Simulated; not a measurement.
# ThPb3 (Pm-3m): from the cell to its phonons, part 2 of 2

How does ThPb3 (Pm-3m) vibrate, and is this structure a minimum?

DFT PBEsol, scalar-relativistic, plane waves, PAW.

So far. Step 3 (Tight relaxation): The forces vanish by symmetry. The volume is held at 28.61 Å³/atom, so a pressure of -0.78 GPa remains at this level. Step 4 (Zone-centre response): Before it was imposed, the acoustic sum rule was missed by 9.6e-5 eV/Å². Small misses are needed for a sound result but don't prove that mesh and cutoff are converged. The lowest optical mode is real, 70.1 cm⁻¹.

**5. Response at finite wavevector**

Stability and thermal properties need the whole zone. Linear response on a 2×2×2 q mesh gives force constants as far as a supercell of that size would.

The input, input.yaml:

```yaml
crystal:
  lattice:
    - [4.855, 0.0, 0.0]
    - [0.0, 4.855, 0.0]
    - [0.0, 0.0, 4.855]
  atoms:
    - { symbol: Th, position: [0.0, 0.0, 0.0] }
    - { symbol: Pb, position: [0.0, 0.5, 0.5] }
    - { symbol: Pb, position: [0.5, 0.0, 0.5] }
    - { symbol: Pb, position: [0.5, 0.5, 0.0] }
kpoints:
  mp_grid: { grid: [10, 10, 10] }
hamiltonian:
  xc: pbesol
scf:
  occupations: { method: methfessel_paxton, width: 0.2 }
output:
  eigenvalues: true
phonons:
  method: dfpt
  qmesh: [2, 2, 2]
  temperatures: { t_max: 400, t_step: 50 }
  qpath:
    path:
      - [[0.0, 0.0, 0.0], [0.0, 0.5, 0.0], [0.5, 0.5, 0.0], [0.0, 0.0, 0.0], [0.5, 0.5, 0.5], [0.0, 0.5, 0.0]]
      - [[0.5, 0.5, 0.5], [0.5, 0.5, 0.0]]
    npoints: 10
```

On the command line:

```console
$ dft run input.yaml --threads 4 --pin off --max-ram 16384MiB --backend cpu --events-out ev --progress --plain --runs-dir out
```

Numbers of over 12 decimals in the logs are rounded to 6 here.

Log:

```text
[...]
Crystal: 4 atoms, lattice volume = 114.437 Å³
Basis set: ecut = 420 eV, 2205 PW (Γ), exchange–correlation on 72×72×72 points (8 copies of the dense FFT grid, shifted against one another)
Bands: 33, of which v1, the nominal top of the filled ones, is band 27 counted from 1 (26 counted from 0)
Symmetry: 48 space group operations
k-points: 56 of 1000
[...]
SCF iter   1: F=—  HF=-48322.053322 eV  |F-HF|=—  |Δ(HF+E_count)|=         —  Δρ=5.10e-3  dr2=7.54e-2  ethr=1.77e-3  ⟨swp⟩=5.2  Hψ=7118  notcnv=0
[...]
SCF iter  10: F=-48322.041373 eV  HF=-48322.041373 eV  |F-HF|=0.00e0  |Δ(HF+E_count)|=  7.28e-12  S|Δr|=    0.00e0  Δρ=5.50e-8  dr2=3.33e-12  ethr=1.00e-12  ⟨swp⟩=9.9  Hψ=10238  notcnv=0
SCF 1 converged in 10 iterations: F = -48322.041373 eV  dr2 = 3.33e-12
[...]
iter 1 solved again at ethr=3.31e-7 eV; its pass at ethr=3.10e-3 eV (dr2=1.79e-4 eV) is discarded
SCF iter   1: F=—  HF=-48322.041371 eV  |F-HF|=—  |Δ(HF+E_count)|=         —  Δρ=8.64e-7  dr2=1.98e-9  ethr=3.31e-7  ⟨swp⟩=4.2  Hψ=13350  notcnv=0
eigensolver tolerance schedule: the retry pair's looser diagonalisation over-reported the residual by 90399.55 of it (diagonalisation noise at an unbounded share of the residual, at the tolerance the schedule requests for it); recorded, not acted on — ethr = c·dr2/N_el stays at c = 1.0e-1
[...]
SCF iter   2: F=—  HF=-48322.041373 eV  |F-HF|=—  |Δ(HF+E_count)|=   1.38e-6  S|Δr|=    0.00e0  Δρ=4.18e-7  dr2=5.32e-10  ethr=3.66e-12  ⟨swp⟩=4.5  Hψ=5608  notcnv=0
[...]
SCF iter   6: F=-48322.041373 eV  HF=-48322.041373 eV  |F-HF|=7.28e-12  |Δ(HF+E_count)|=  7.28e-12  S|Δr|=    0.00e0  Δρ=5.01e-8  dr2=7.06e-12  ethr=1.00e-12  ⟨swp⟩=3.7  Hψ=3722  notcnv=0
SCF 2 converged in 6 iterations: F = -48322.041373 eV  dr2 = 7.06e-12
phonons: the bands overlap, so this run is a metal and interpolates without the dipole-dipole term. If the crystal is really an insulator or semiconductor, its LO-TO splitting is missing
NSCF: frozen V_eff on 56 k-points
WARN: eigensolver did not converge in 2 slots of this pass, the one above among them; of largest residual over every band (k=11): 1 band(s) unlocked (lowest unlocked band 32, counted from 0; max residual 2.28e-4 eV among the unlocked bands, 2.28e-4 eV over every band); of lowest unlocked band (k=11): band 32
[...]
DFPT response loops at q = (0, 0, 0) (fractional): preconditioner auto → Kerker (q_TF=auto, 2.407 Å⁻¹) (partly filled bands, converged f_vac=0.000); β = 1.00, the filter's whole step (`scf.mixing.beta` (0.50) is not read by the response loops under this deck's `scf.mixing.preconditioner`; to damp them name `kerker` or `kerker_dos`, under which they read `scf.mixing.beta`, and type it under 1.00, their step now; both keys bind the ground state too); Broyden in place of MSR1
[...]
SCF converged after 10 iterations
[...]
Free energy (F): -48322.041373 eV
[...]
Internal energy: -48322.038980 eV  (E = F + TS)
E sigma→0 (E₀):  -48322.040775 eV
Entropy (-TS):   -0.002393 eV (-0.598 meV/atom)
Fermi energy:    13.311459 eV
[...]
--- Band table (eV; the first three rows and the last of 56) ---
  k-point 0: bands = [... 23 lower, 10.7550, 10.7550, 13.5504, 13.5504, 13.5504, 14.6049, 14.6049, 14.7094, ... 2 higher]
  k-point 1: bands = [... 23 lower, 10.7518, 10.8584, 13.0912, 13.3863, 13.3863, 14.6577, 14.7129, 14.8336, ... 2 higher]
  k-point 2: bands = [... 23 lower, 10.7287, 11.1595, 12.3524, 13.1415, 13.1415, 14.7090, 14.7226, 14.9040, ... 2 higher]
  k-point 55: bands = [... 23 lower, 10.6314, 10.6314, 10.6314, 14.6691, 14.6691, 14.6691, 14.7648, 14.8929, ... 2 higher]
--- Phonons (Γ-DFPT): 3 representative perturbations + reference (Σ response iterations 9) ---
  ASR residual: 8.693e-5 → 0.000e0 eV/Å²; symmetrization residual: 2.533e-5 eV/Å²
  ASR residual per site (eV/Å²): 7.37e-5 8.69e-5 8.69e-5 8.69e-5
[...]
--- Phonons (arbitrary-q DFPT): 4 irreducible q on the 2×2×2 mesh ---
  q = [0.0000, 0.0000, 0.0000] (star 1, of the zone-centre solve; hermiticity 9.34e-6, symmetrization 6.03e-12): -0.00 0.00 0.00 70.07 70.07 70.07 75.56 75.56 75.56 107.10 107.10 107.10
  q = [0.0000, 0.0000, -0.5000] (star 3, 7 solved perturbations in 1332 linear systems a pass and spin channel, the states on 216 of 1000 k-point pairs; hermiticity 1.69e-5, symmetrization 6.70e-12): 43.08 43.08 50.37 50.37 54.88 71.75 73.32 80.99 85.32 85.32 91.94 91.94
[...]
sum rule: each row above includes the acoustic sum rule's correction from the zone centre's row sums; it moved no ω² by more than (0.34 cm⁻¹)²
  mesh force constants: q→R imaginary residual 2.33e-17; ASR residual 8.693e-5 → 0.000e0 eV/Å²; symmetrization residual 2.363e-15 eV/Å²
  interpolated dispersion: 62 rows × 12 modes
  density of states and harmonic sums: on the 14×14×14 q-mesh, interpolated from the force constants of a 2×2×2 supercell (no non-analytic term)
  largest difference from the sums on the solved wave vectors: F 3.92e-2 eV, S 1.30e-4 and C_V 3.22e-5 eV/K
  zero-point energy: 0.050087 eV/cell   skipped modes (ω ≤ 0): 3   left out of the sums: 9.11e-5 of the cell's modes: C_V's classical limit lies that fraction below 3 k_B per atom; for a crystal, a wire or a layer, F and S can be off by more, and a phonons.interpolated_qmesh denser along its periods is the remedy for the sampling
```

The job ended after 7.5 min (4 threads of Arm Neoverse V1, shared host; peak memory 2.4 GiB).

This step gave:

* sum-rule residual before enforcement: 8.69e-5 eV/Å²
* lowest frequency on the path: 0 cm⁻¹
* highest frequency on the path or at a solved wavevector: 108.1 cm⁻¹
* mean frequency: 67.3 cm⁻¹
* Debye temperature (second moment): 132 K
* logarithmic mean frequency: 62.3 cm⁻¹
* lowest mode on the q mesh (acoustic modes at Γ apart): 34.26 cm⁻¹
* zero-point energy per atom: 12.52 meV
* heat capacity at 300 K: 24.7 J/(mol atoms K)
* vibrational entropy at 300 K: 55.19 J/(mol atoms K)

Frequencies (cm⁻¹) solved at each irreducible wavevector; negative means imaginary. Frequencies by wavevector, by row:

| q in reciprocal lattice units | star | mode 1 | mode 2 | mode 3 | mode 4 | mode 10 | mode 11 | mode 12 |
| --- | --- | --- | --- | --- | --- | --- | --- | --- |
| 0 0 0 | 1 | 0 | 0 | 0 | 70.1 | 107.1 | 107.1 | 107.1 |
| 0 0 -0.5 | 3 | 43.1 | 43.1 | 50.4 | 50.4 | 85.3 | 91.9 | 91.9 |
| 0 -0.5 -0.5 | 3 | 34.3 | 34.3 | 40.7 | 48.6 | 90 | 97.7 | 97.7 |
| -0.5 -0.5 -0.5 | 1 | 41.5 | 41.5 | 41.5 | 47.2 | 108 | 108 | 108 |

Interpolated from a 2×2×2 q mesh. Phonon branches along the path, in cm⁻¹:

| point | branch 1 | branch 2 | branch 3 | branch 4 | branch 9 | branch 10 | branch 11 | branch 12 |
| --- | --- | --- | --- | --- | --- | --- | --- | --- |
| Γ | 0 | 0 | 0 | 70 | 76 | 107 | 107 | 107 |
| X | 43 | 43 | 50 | 50 | 85 | 85 | 92 | 92 |
| M | 34 | 34 | 41 | 49 | 83 | 90 | 98 | 98 |
| Γ | 0 | 0 | 0 | 70 | 76 | 107 | 107 | 107 |
| R | 42 | 42 | 42 | 47 | 86 | 108 | 108 | 108 |
| X | 43 | 43 | 50 | 50 | 85 | 85 | 92 | 92 |
| jump to R | 42 | 42 | 42 | 47 | 86 | 108 | 108 | 108 |
| M | 34 | 34 | 41 | 49 | 83 | 90 | 98 | 98 |

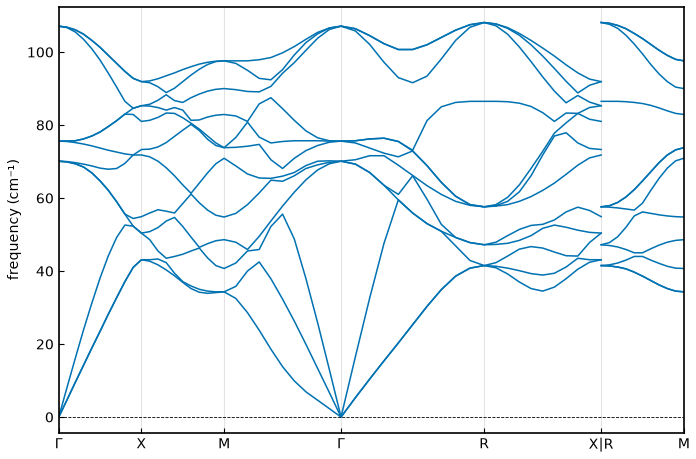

Phonon branches along the path.

The phonon density of states has structure finer than the step of the table below, so its rows give means over 10 cm⁻¹, whole bins alone (the curve runs from 0.5 to 108 cm⁻¹). Peaks (cm⁻¹: height): 47.5: 0.206, 57.5: 0.198, 63.5: 0.206, 66.5: 0.198, 76.5: 0.231, 82.5: 0.195, 98.5: 0.260.

Tetrahedra on a 14×14×14 mesh, mean over bins of 1 cm-1. Interpolated from a 2×2×2 q mesh. Table of phonon density of states by wavenumber; means over each step:

| wavenumber (cm⁻¹) | phonon density of states (1/cm⁻¹/cell) |
| --- | --- |
| 10 | 0.0108 |
| 20 | 0.0324 |
| 30 | 0.0796 |
| 40 | 0.0958 |
| 50 | 0.148 |
| 60 | 0.181 |
| 70 | 0.166 |
| 80 | 0.169 |
| 90 | 0.122 |
| 100 | 0.183 |

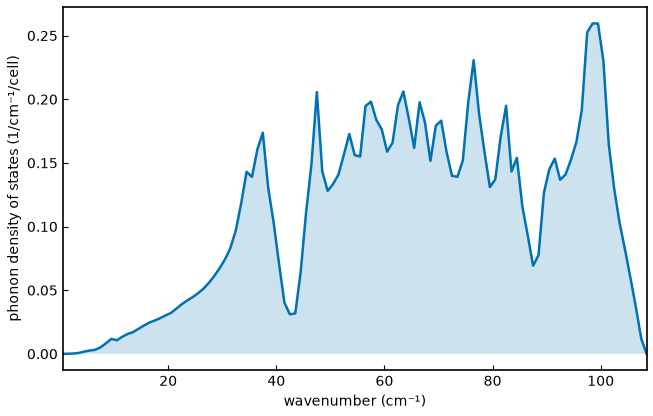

Phonon density of states, plotted against wavenumber.

The partial phonon density of states has structure finer than the step of the table below, so its rows give means over 10 cm⁻¹, whole bins alone (the curve runs from -10 to 121 cm⁻¹). Peaks (cm⁻¹: height): Pb 36.1: 0.0611, 76.4: 0.169, 98.6: 0.144; Th 36.9: 0.0749, 47.6: 0.0597, 99.4: 0.0767.

Phonopy on the run's constants, 11x11x11 mesh, Gaussian sigma 2.0 cm-1. Interpolated from a 2×2×2 q mesh. Table of partial phonon density of states by wavenumber; means over each step; values in 1/cm⁻¹/cell:

| wavenumber (cm⁻¹) | Pb | Th |
| --- | --- | --- |
| 0 | 6.4e-4 | 2.6e-4 |
| 10 | 0.00759 | 0.00385 |
| 20 | 0.0197 | 0.0129 |
| 30 | 0.0405 | 0.0387 |
| 40 | 0.0484 | 0.0530 |
| 50 | 0.0943 | 0.0464 |
| 60 | 0.151 | 0.0298 |
| 70 | 0.155 | 0.0150 |
| 80 | 0.148 | 0.0131 |
| 90 | 0.111 | 0.0201 |
| 100 | 0.113 | 0.0601 |
| 110 | 0.0103 | 0.00662 |

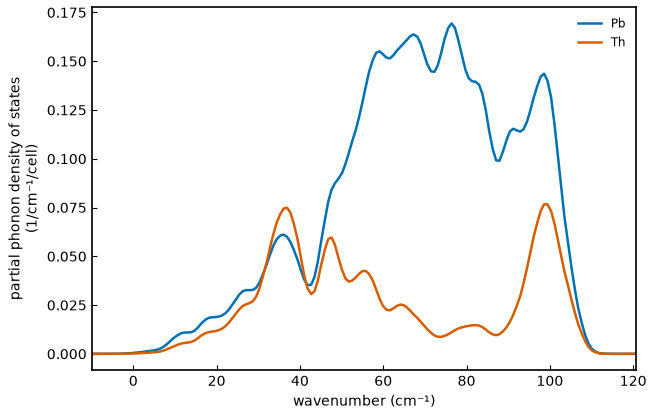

Partial phonon density of states against wavenumber.

Harmonic thermodynamic functions per atom, from the density of states. Interpolated from a 2×2×2 q mesh. Thermodynamic functions, by row:

| T (K) | F_vib (meV/atom) | S (J/mol-atom/K) | C_V (J/mol-atom/K) |
| --- | --- | --- | --- |
| 0 | 12.52 | 0 | 0 |
| 50 | 9.71 | 14.22 | 18.18 |
| 100 | -1.71 | 28.72 | 22.9 |
| 200 | -40.93 | 45.23 | 24.41 |
| 300 | -93.3 | 55.19 | 24.7 |
| 400 | -154.4 | 62.31 | 24.8 |

Harmonic mean-square displacement, third of the trace. Interpolated from a 2×2×2 q mesh. Mean square displacements, by row:

| T (K) | Th1 U_eq (Å²) | Pb2 U_eq (Å²) | Pb3 U_eq (Å²) | Pb4 U_eq (Å²) |
| --- | --- | --- | --- | --- |
| 0 | 0.00154 | 0.00138 | 0.00138 | 0.00138 |
| 100 | 0.00668 | 0.00498 | 0.00498 | 0.00498 |
| 300 | 0.0196 | 0.01442 | 0.01442 | 0.01442 |
| 600 | 0.0391 | 0.02874 | 0.02874 | 0.02874 |

Symmetry leaves 4 wavevectors to solve. The lowest mode among them, the acoustic zeros apart, lies at q = (0, -0.5, -0.5) and is real, 34.3 cm⁻¹.

**6. Results**

| Item | Value |
| --- | --- |
| space group (within 0.01 Å) | Pm-3m |
| volume per atom | 28.6 Å³ |
| electronic character | no gap on this mesh |
| highest optical mode at the zone centre (no LO-TO term) | 107 cm⁻¹ |
| lowest optical zone-centre mode | 70.1 cm⁻¹ |
| lowest mode on the q mesh (acoustic modes at Γ apart) | 34.3 cm⁻¹ |
| highest frequency on the path or at a solved wavevector | 108 cm⁻¹ |
| zero-point energy per atom | 12.5 meV |
| heat capacity at 300 K | 24.7 J/(mol atoms K) |
| vibrational entropy at 300 K | 55.2 J/(mol atoms K) |
| Debye temperature (second moment) | 132 K |
| imaginary modes on the 2×2×2 q mesh | none |

In words: The structure is a minimum as far as tested: no mode is imaginary at the 4 irreducible wavevectors of the 2×2×2 mesh, and the softest away from the acoustic zeros lies at 34 cm⁻¹. The optical modes at Γ span 70 to 107 cm⁻¹. The volume was held at that of the database entry and not relaxed, so the modes belong to a cell under -0.78 GPa at this level. With no gap, or one that is small against the smearing, the frequencies hang on the k mesh and the smearing, most of all near Kohn anomalies. Spin-orbit coupling is left out, which can matter for the heavy elements here. A phonon run warned that its eigensolver left some bands unconverged in a pass. These are harmonic frequencies at zero temperature: anharmonic shifts, linewidths and thermal expansion are left out.

[Logs are printed without paths, hosts, clocks, repeated set-up lines and the standing remarks that a program may print on its own settings, such as how far it seeks lower states.]

[Hosts, paths, dates, database ids (printed as entryN), source tags and the programs' standing remarks are cut or masked in the printed files.]
